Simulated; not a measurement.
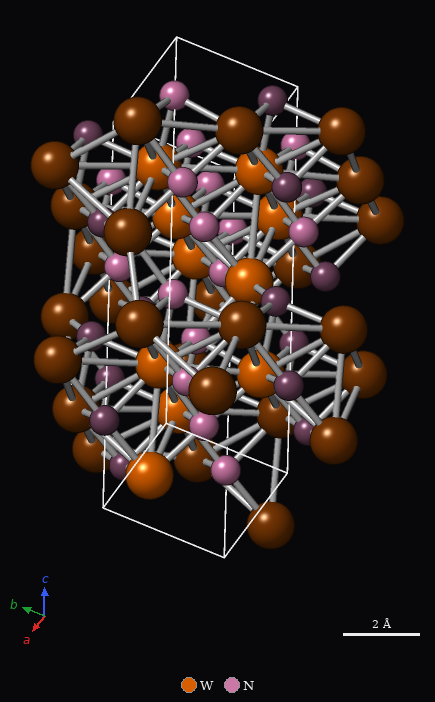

Fig. 1: The structure (ball-and-stick view of the cell of the calculation, seen at an oblique angle; neighbours outside the cell are drawn fainter). An atom can appear more than once, as a periodic image.

Single-point calculation, with input and output: W₂N₃

- system: W₂N₃ (Cm, 20 atoms in the cell)
- method: DFT PBEsol, scalar-relativistic, plane waves, PAW, no spin polarisation

The structure derives from a Materials Project entry. It belongs to a series of runs on one base structure; here: the crystal opened by +1.00 A across the cut. Figures and captions count atoms from 1; the log counts them from 0 in places.

## Input
```yaml
crystal:
  lattice:
    - [-2.4890464498, 4.2829149233, -0.0008894919]
    - [-2.4890464498, -4.2829149233, -0.0008894919]
    - [1.628984991, 0.0, 11.0915358734]
  atoms:
    - { symbol: W, position: [0.9743474385, 0.3110497752, 0.7370769528] }
    - { symbol: W, position: [0.4891354788, 0.8258378155, 0.2821587415] }
    - { symbol: W, position: [0.1600537199, 0.1600537199, 0.2710889209] }
    - { symbol: W, position: [0.6452656796, 0.6452656796, 0.7260071323] }
    - { symbol: W, position: [0.3110497752, 0.9743474385, 0.7370769528] }
    - { symbol: W, position: [0.8258378155, 0.4891354788, 0.2821587415] }
    - { symbol: W, position: [0.7511955744, 0.7511955744, 0.0614158123] }
    - { symbol: W, position: [0.2364075341, 0.2364075341, 0.5163340237] }
    - { symbol: "N", position: [0.4611308685, 0.4611308685, 0.1644010085] }
    - { symbol: "N", position: [0.9463428282, 0.9463428282, 0.6193192199] }
    - { symbol: "N", position: [0.1159275503, 0.7798885241, 0.1633391534] }
    - { symbol: "N", position: [0.60113951, 0.2651004838, 0.6182573648] }
    - { symbol: "N", position: [0.7798885241, 0.1159275503, 0.1633391534] }
    - { symbol: "N", position: [0.2651004838, 0.60113951, 0.6182573648] }
    - { symbol: "N", position: [0.6782374074, 0.3616536391, 0.8473506379] }
    - { symbol: "N", position: [0.1930254477, 0.8764416794, 0.3924324265] }
    - { symbol: "N", position: [0.0028189564, 0.0028189564, 0.8483454482] }
    - { symbol: "N", position: [0.5176069966, 0.5176069966, 0.3934272368] }
    - { symbol: "N", position: [0.3616536391, 0.6782374074, 0.8473506379] }
    - { symbol: "N", position: [0.8764416794, 0.1930254477, 0.3924324265] }
basis:
  ecutwfc: 420
kpoints:
  mp_grid: { grid: [9, 9, 4] }
hamiltonian:
  xc: pbesol
scf:
  occupations: { method: gaussian, width: 0.15 }
output:
  forces: true
  stress: true
  eigenvalues: true
```

Launch command:
```bash
dft run input.yaml --threads 2 --pin off --max-ram 5120MiB --backend cpu --events-out ev --progress --plain --runs-dir out
```

## Log
```
Engine: dft, aarch64-unknown-linux-gnu
Pseudopotentials: kind: paw
Pseudopotential: W, paw, valence charge 14, recommended cutoff 420 eV (normal), W.paw
Pseudopotential: N, paw, valence charge 5, recommended cutoff 420 eV (normal), N.paw
Functional definition: PBEsol
  exchange = pbesol_x
  correlation = pbesol_c
Crystal: 20 atoms, lattice volume = 236.467 Å³
Basis set: ecut = 420 eV, 4601 PW (Γ), exchange–correlation on 72×72×150 points (8 copies of the dense FFT grid, shifted against one another)
Bands: 106, of which v1, the nominal top of the filled ones, is band 86 counted from 1 (85 counted from 0)
Symmetry: 2 space group operations
Space group: Cm (ITA 8), of the structure as read, at distance tolerance 6.2e-5 Å
k-points: 95 of 324 (time reversal used)
Non-local potential: W, projectors of the file, l = 0: 3, l = 1: 2, l = 2: 2, l = 3: 1
Non-local potential: N, projectors of the file, l = 0: 2, l = 1: 2, l = 2: 1
PAW form: soft (Blöchl's): semilocal exchange-correlation on the pseudo side does not see the compensation charge
PAW frozen core: W, regenerated for the run's functional, and the local potential with it (the file was generated under x = pbe(κ = 0.804, μ = 0.2195149727645171), c = pbe(β = 0.06672455060314922))
PAW frozen core: N, regenerated for the run's functional, and the local potential with it (the file was generated under x = pbe(κ = 0.804, μ = 0.2195149727645171), c = pbe(β = 0.06672455060314922))
PAW one-centre angular grid: W, 590 points (default); XC on 64 Gauss nodes
PAW one-centre angular grid: N, 110 points (default); XC on 64 Gauss nodes
Initial density: superposition of atomic densities (neutral atoms: chi_scale 0, normalization atom), corrected by the library's trained network
Initial wavefunctions: pseudopotential atomic-orbital guess
Functional: x = pbesol(κ = 0.804, μ = 0.12345679012345678), c = pbesol(β = 0.046)
SCF iter   1: F=—  HF=-86601.695761 eV  |F-HF|=—  |Δ(HF+E_count)|=         —  Δρ=2.69e-2  dr2=5.29e0  ethr=1.77e-3  ⟨swp⟩=7.0  Hψ=42138  notcnv=0
preconditioner: auto → LDOS  [metal: Δε(μ)=0.033 eV  Ē_g=9.286 eV  σ=0.150 eV  W_gap=0.12  n_scr=66 (ndim 8)  ℏωp=25.1 eV  f_vac=0.070  D(μ)=3.40/eV (n_scr^D=18)  β→1.0]
SCF iter   2: F=—  HF=-86602.626481 eV  |F-HF|=—  |Δ(HF+E_count)|=   9.31e-1  Δρ=4.45e-2  dr2=1.96e1  ethr=1.77e-3  ⟨swp⟩=3.0  Hψ=17788  notcnv=0  defer=1128  recentre
SCF iter   3: F=—  HF=-86601.230393 eV  |F-HF|=—  |Δ(HF+E_count)|=    1.40e0  Δρ=1.07e-2  dr2=1.23e0  ethr=1.77e-3  ⟨swp⟩=2.1  Hψ=16384  notcnv=0  defer=945
SCF iter   4: F=—  HF=-86601.163253 eV  |F-HF|=—  |Δ(HF+E_count)|=   6.71e-2  Δρ=4.86e-3  dr2=1.36e-1  ethr=7.14e-4  ⟨swp⟩=1.0  Hψ=10096  notcnv=0  defer=971
SCF iter   5: F=—  HF=-86601.150729 eV  |F-HF|=—  |Δ(HF+E_count)|=   1.25e-2  Δρ=1.83e-3  dr2=1.73e-2  ethr=7.92e-5  ⟨swp⟩=2.0  Hψ=13020  notcnv=0  defer=971
SCF iter   6: F=—  HF=-86601.149363 eV  |F-HF|=—  |Δ(HF+E_count)|=   1.37e-3  Δρ=8.51e-4  dr2=5.14e-3  ethr=1.01e-5  ⟨swp⟩=2.0  Hψ=13667  notcnv=0  defer=971
SCF iter   7: F=—  HF=-86601.148889 eV  |F-HF|=—  |Δ(HF+E_count)|=   4.74e-4  Δρ=2.80e-4  dr2=4.09e-4  ethr=2.99e-6  ⟨swp⟩=2.1  Hψ=11003  notcnv=0  defer=971
SCF iter   8: F=—  HF=-86601.148863 eV  |F-HF|=—  |Δ(HF+E_count)|=   2.57e-5  Δρ=8.89e-5  dr2=6.88e-5  ethr=2.38e-7  ⟨swp⟩=2.0  Hψ=12954  notcnv=0  defer=976
SCF iter   9: F=—  HF=-86601.148380 eV  |F-HF|=—  |Δ(HF+E_count)|=   4.83e-4  Δρ=2.62e-5  dr2=2.99e-6  ethr=4.00e-8  ⟨swp⟩=1.5  Hψ=10649  notcnv=0  defer=1109
SCF iter  10: F=—  HF=-86601.148380 eV  |F-HF|=—  |Δ(HF+E_count)|=   1.31e-7  Δρ=1.03e-5  dr2=2.57e-7  ethr=1.74e-9  ⟨swp⟩=2.0  Hψ=14087  notcnv=0  defer=1109
SCF iter  11: F=—  HF=-86601.148380 eV  |F-HF|=—  |Δ(HF+E_count)|=   6.18e-8  Δρ=5.39e-6  dr2=1.01e-7  ethr=5.81e-11  ⟨swp⟩=14.3  Hψ=53347  notcnv=0
SCF iter  12: F=-86601.148380 eV  HF=-86601.148380 eV  |F-HF|=1.06e-9  |Δ(HF+E_count)|=   2.92e-9  Δρ=1.25e-6  dr2=4.37e-9  ethr=5.81e-11  ⟨swp⟩=4.6  Hψ=31146  notcnv=0
SCF 1 converged in 12 iterations: F = -86601.148380 eV  dr2 = 4.37e-9
  greatest PAW one-centre occupation: 1.000 electrons in one spin orbital (limit 2), on the W atom at site 7 (counted from 0), in its partial waves of l = 0
```

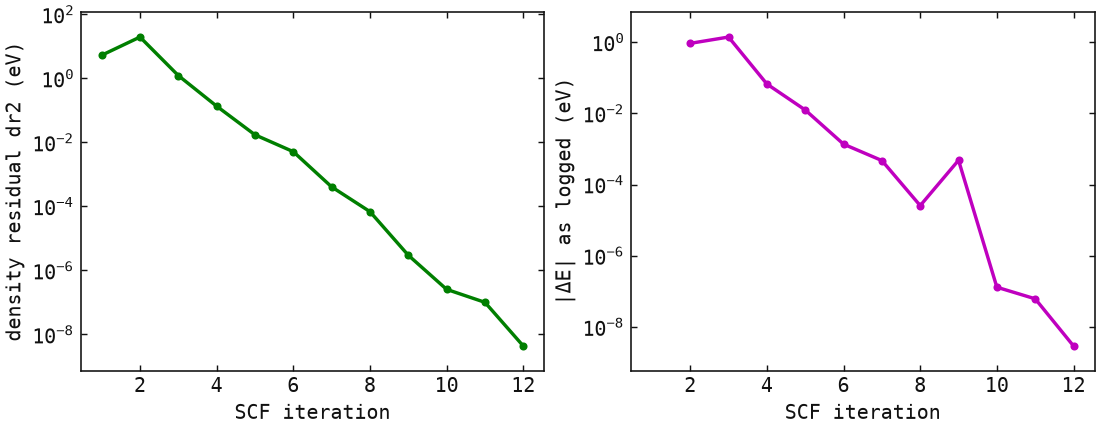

Fig. 2: Convergence of the self-consistent field: density residual dr2 and size of the energy change against the SCF iteration. The residual comes down, with one marked jump up, by a factor of about 4, at step 2.

```
SCF converged after 12 iterations
Free energy (F): -86601.148380 eV
Harris-Foulkes:  -86601.148380 eV  (|F-HF|=1.06e-9)
Internal energy: -86601.062783 eV  (E = F + TS)
E sigma→0 (E₀):  -86601.105581 eV
Entropy (-TS):   -0.085597 eV (-4.280 meV/atom)
Fermi energy:    14.795446 eV
--- Per-component energies (eV) ---
  E_band       = -1278.003647
  E_kinetic    = 5157.648966
  E_local      = -12889.903160  (includes V_loc(G=0)·N_el)
  E_nonlocal   = 563.400567
  E_hartree    = 4972.580134
  E_xc         = -2831.406538
  E_vxc        = -2814.510912  (∫ρ·V_xc dr)
  E_paw        = -68951.730691  (= ΣΔE_a)
  E_vpaw       = -1239.796598  (= ΣTr[D̂ρ^β])
  E_aug_tail   = 0.000666  (compensation charges beyond the density's cutoff)
  E_ewald      = -12623.764250
  E_core_change = 2.111523  (= ΣΔE_core)
  E_smearing   = -0.085597  (= −TS)
  E_closure    = 0.000000  (closes the sum)
  Σ components = -86601.148380   (vs F -86601.148380, Δ=0.00e0)
--- Forces (eV/Å), atoms counted from 1 ---
  atom   1  W      0.32074608    -0.41258682     1.39795168
  atom   2  W      0.02666806     0.00151801     0.07715959
  atom   3  W      0.14086263    -0.00000000    -0.16900319
  atom   4  W     -0.43335891     0.00000000     2.20610255
  atom   5  W      0.32074608     0.41258682     1.39795168
  atom   6  W      0.02666806    -0.00151801     0.07715959
  atom   7  W      0.08285809    -0.00000000    -1.24626825
  atom   8  W     -0.18699964     0.00000000     2.51352319
  atom   9  N     -0.85513631    -0.00000000    -1.28103594
  atom  10  N      0.12264486    -0.00000000    -0.19713753
  atom  11  N      0.34453802    -0.62598664    -1.28124104
  atom  12  N     -0.02829829    -0.11409520    -0.12522919
  atom  13  N      0.34453802     0.62598664    -1.28124104
  atom  14  N     -0.02829829     0.11409520    -0.12522919
  atom  15  N     -0.09567468     0.11212834    -0.17789463
  atom  16  N      0.09872544     0.28182687    -0.43297381
  atom  17  N      0.04143539    -0.00000000    -0.26437277
  atom  18  N     -0.24571294    -0.00000000    -0.47737072
  atom  19  N     -0.09567468    -0.11212834    -0.17789463
  atom  20  N      0.09872544    -0.28182687    -0.43297381
  max |Σ_I F_I| component: 1.75e-5 eV/Å
--- Stress (GPa, compression-positive) ---
       -0.317531       0.000000       0.217106
        0.000000      -0.285214      -0.000000
        0.217106      -0.000000     -16.892311
  P = ⅓ Tr σ = -5.8317 GPa (-58.317 kbar)
--- Band table (eV; the first three rows and the last of 95) ---
  k-point 0: bands = ["-61.5033", "-60.7210", "-60.4231", "-60.3554", "-60.2932", "-59.3915", "-59.3271", "-59.2283", "-25.8028", "-25.6981", "-25.6652", "-25.3373", "-25.0541", "-25.0375", "-24.9473", "-24.9396", "-24.8899", "-24.8851", "-24.7557", "-24.5858", "-24.5733", "-24.3133", "-24.2896", "-24.0005", "-23.9825", "-23.8760", "-23.8630", "-23.7409", "-23.5656", "-23.4976", "-23.2609", "-23.2313", "-3.1036", "-1.8846", "-1.1808", "-1.1233", "-0.5028", "-0.3669", "-0.3597", "0.1737", "0.1949", "1.0990", "1.5657", "1.5904", "5.9486", "6.4410", "6.8888", "7.0431", "7.5240", "7.6527", "7.6962", "8.0296", "8.1234", "8.3867", "8.3884", "8.5762", "8.7592", "9.1046", "9.2360", "9.3691", "9.7649", "9.7713", "9.8677", "10.4336", "10.5478", "10.6614", "10.7039", "10.7332", "10.8375", "10.8833", "11.2479", "11.2676", "11.6156", "11.6267", "12.2852", "12.3008", "12.5184", "12.5369", "12.7800", "12.8736", "13.4580", "13.5343", "14.0911", "14.6214", "14.6367", "14.8239", "14.9426", "15.2230", "15.6240", "15.6980", "15.9037", "15.9298", "16.1345", "16.2755", "16.2847", "17.0691", "17.1776", "17.3679", "17.4114", "17.4560", "18.0163", "18.0373", "18.4203", "18.5856", "18.6374", "19.1182"]
  k-point 1: bands = ["-61.5033", "-60.7210", "-60.4231", "-60.3554", "-60.2932", "-59.3915", "-59.3271", "-59.2283", "-25.8027", "-25.6981", "-25.6652", "-25.3374", "-25.0541", "-25.0375", "-24.9473", "-24.9395", "-24.8900", "-24.8851", "-24.7557", "-24.5858", "-24.5733", "-24.3133", "-24.2896", "-24.0005", "-23.9825", "-23.8760", "-23.8630", "-23.7409", "-23.5656", "-23.4976", "-23.2609", "-23.2313", "-3.0999", "-1.9007", "-1.1807", "-1.1232", "-0.4759", "-0.3656", "-0.3598", "0.1737", "0.1949", "1.0761", "1.5656", "1.5903", "6.0051", "6.4301", "6.8896", "7.0363", "7.5299", "7.6031", "7.6924", "8.0291", "8.1427", "8.3645", "8.4163", "8.5642", "8.7375", "9.0784", "9.2051", "9.3800", "9.7358", "9.7663", "9.7969", "10.5584", "10.6335", "10.6984", "10.7379", "10.7459", "10.8547", "10.8990", "11.2142", "11.2586", "11.6211", "11.6783", "12.2598", "12.2734", "12.3643", "12.5111", "12.7819", "12.8744", "13.4440", "13.5328", "14.1174", "14.5903", "14.6630", "14.8665", "14.9204", "15.3505", "15.6145", "15.7193", "15.9015", "15.9449", "16.0421", "16.2272", "16.2769", "17.1374", "17.1787", "17.3535", "17.3975", "17.4427", "18.0249", "18.0370", "18.4635", "18.5604", "18.6027", "19.1122"]
  k-point 2: bands = ["-61.5033", "-60.7210", "-60.4231", "-60.3554", "-60.2932", "-59.3915", "-59.3271", "-59.2283", "-25.8027", "-25.6981", "-25.6652", "-25.3375", "-25.0541", "-25.0375", "-24.9473", "-24.9395", "-24.8901", "-24.8851", "-24.7556", "-24.5858", "-24.5733", "-24.3133", "-24.2896", "-24.0005", "-23.9825", "-23.8760", "-23.8630", "-23.7409", "-23.5656", "-23.4976", "-23.2609", "-23.2313", "-3.0961", "-1.9163", "-1.1806", "-1.1231", "-0.4498", "-0.3634", "-0.3600", "0.1737", "0.1950", "1.0527", "1.5656", "1.5903", "6.0685", "6.4163", "6.8904", "7.0333", "7.5106", "7.5358", "7.7164", "8.0432", "8.1666", "8.3380", "8.4439", "8.5521", "8.7191", "9.0535", "9.1674", "9.3900", "9.6778", "9.7599", "9.7678", "10.6315", "10.7326", "10.7524", "10.7690", "10.7760", "10.8935", "10.9215", "11.1728", "11.2474", "11.6158", "11.7646", "12.0878", "12.2430", "12.2967", "12.5053", "12.7856", "12.8752", "13.4301", "13.5310", "14.1332", "14.5655", "14.6824", "14.9040", "14.9087", "15.5713", "15.6056", "15.7340", "15.7816", "15.9310", "15.9840", "16.1984", "16.2788", "17.1798", "17.1988", "17.3349", "17.3907", "17.4291", "18.0339", "18.0365", "18.5065", "18.5352", "18.5664", "19.1059"]
  k-point 94: bands = ["-61.5033", "-60.7210", "-60.3951", "-60.3728", "-60.3042", "-59.3664", "-59.3440", "-59.2368", "-25.8048", "-25.6990", "-25.6651", "-25.3370", "-25.2606", "-24.9668", "-24.9240", "-24.9008", "-24.8008", "-24.6919", "-24.6356", "-24.6000", "-24.5380", "-24.5040", "-24.4558", "-24.2101", "-23.9146", "-23.7551", "-23.6718", "-23.6089", "-23.5333", "-23.4841", "-23.4434", "-23.4015", "-2.0694", "-1.6674", "-1.3525", "-1.0890", "-0.6665", "-0.5429", "-0.4025", "-0.2109", "-0.0673", "1.0321", "1.2207", "1.3648", "6.2834", "6.7348", "7.2590", "7.3646", "7.4169", "7.4726", "7.8482", "8.0762", "8.3007", "8.3319", "8.4167", "8.6479", "9.0328", "9.1197", "9.1621", "9.2218", "9.3949", "9.7887", "9.9175", "10.1966", "10.2474", "10.3703", "10.5433", "10.6963", "10.8650", "10.9633", "11.2173", "11.2769", "11.6091", "11.8262", "11.9137", "12.0431", "12.2560", "12.3353", "12.5025", "12.7779", "12.9676", "13.3033", "13.4796", "13.9715", "14.0943", "14.3932", "14.7806", "15.2796", "15.3953", "15.9073", "16.1054", "16.1999", "16.7577", "16.7970", "17.0686", "17.6377", "17.7764", "18.0009", "18.1125", "18.1510", "18.4110", "18.5173", "18.7017", "18.8169", "18.9770", "19.0578"]
```

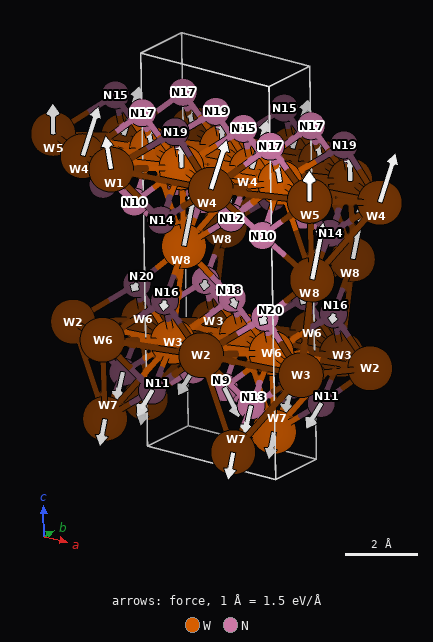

Fig. 3: Forces on the atoms as white arrows (ball-and-stick view of the cell of the calculation, seen slightly off an axis; neighbours outside the cell are drawn fainter; atoms are numbered from 1 in the order of the input); the smallest are left out. The largest act on W8 (2.52 eV/Å); W4 (2.25 eV/Å); N9 (1.54 eV/Å); W1, W5 (1.49 eV/Å), among others. The geometry is not a stationary point of this energy.

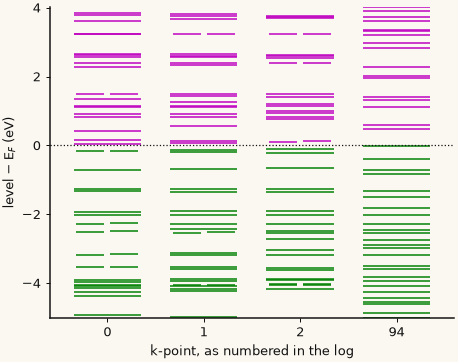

Fig. 4: Kohn–Sham levels near the Fermi level (dotted) at the few k-points that the log prints; levels within 0.02 eV of each other stand side by side. The system is metallic on the full mesh.

## Key numbers

- outcome: converged
- space group (tolerance 0.01 Å): Cm (8)
- electrons treated: 172
- free energy: −86601.1484 eV
- Fermi energy: 14.795 eV
- gap on the k-point mesh: none (metallic)
- pressure: −5.83 GPa
- largest force (length of the vector): 2.520 eV/Å
- hardware: 2 threads of Arm Neoverse V1, 24 GiB of memory available, shared host
- wall time: 3.5 min (CPU time 7 min)
- peak memory: 1.7 GiB

## Notes

Spin–orbit coupling is left out, which matters for W.
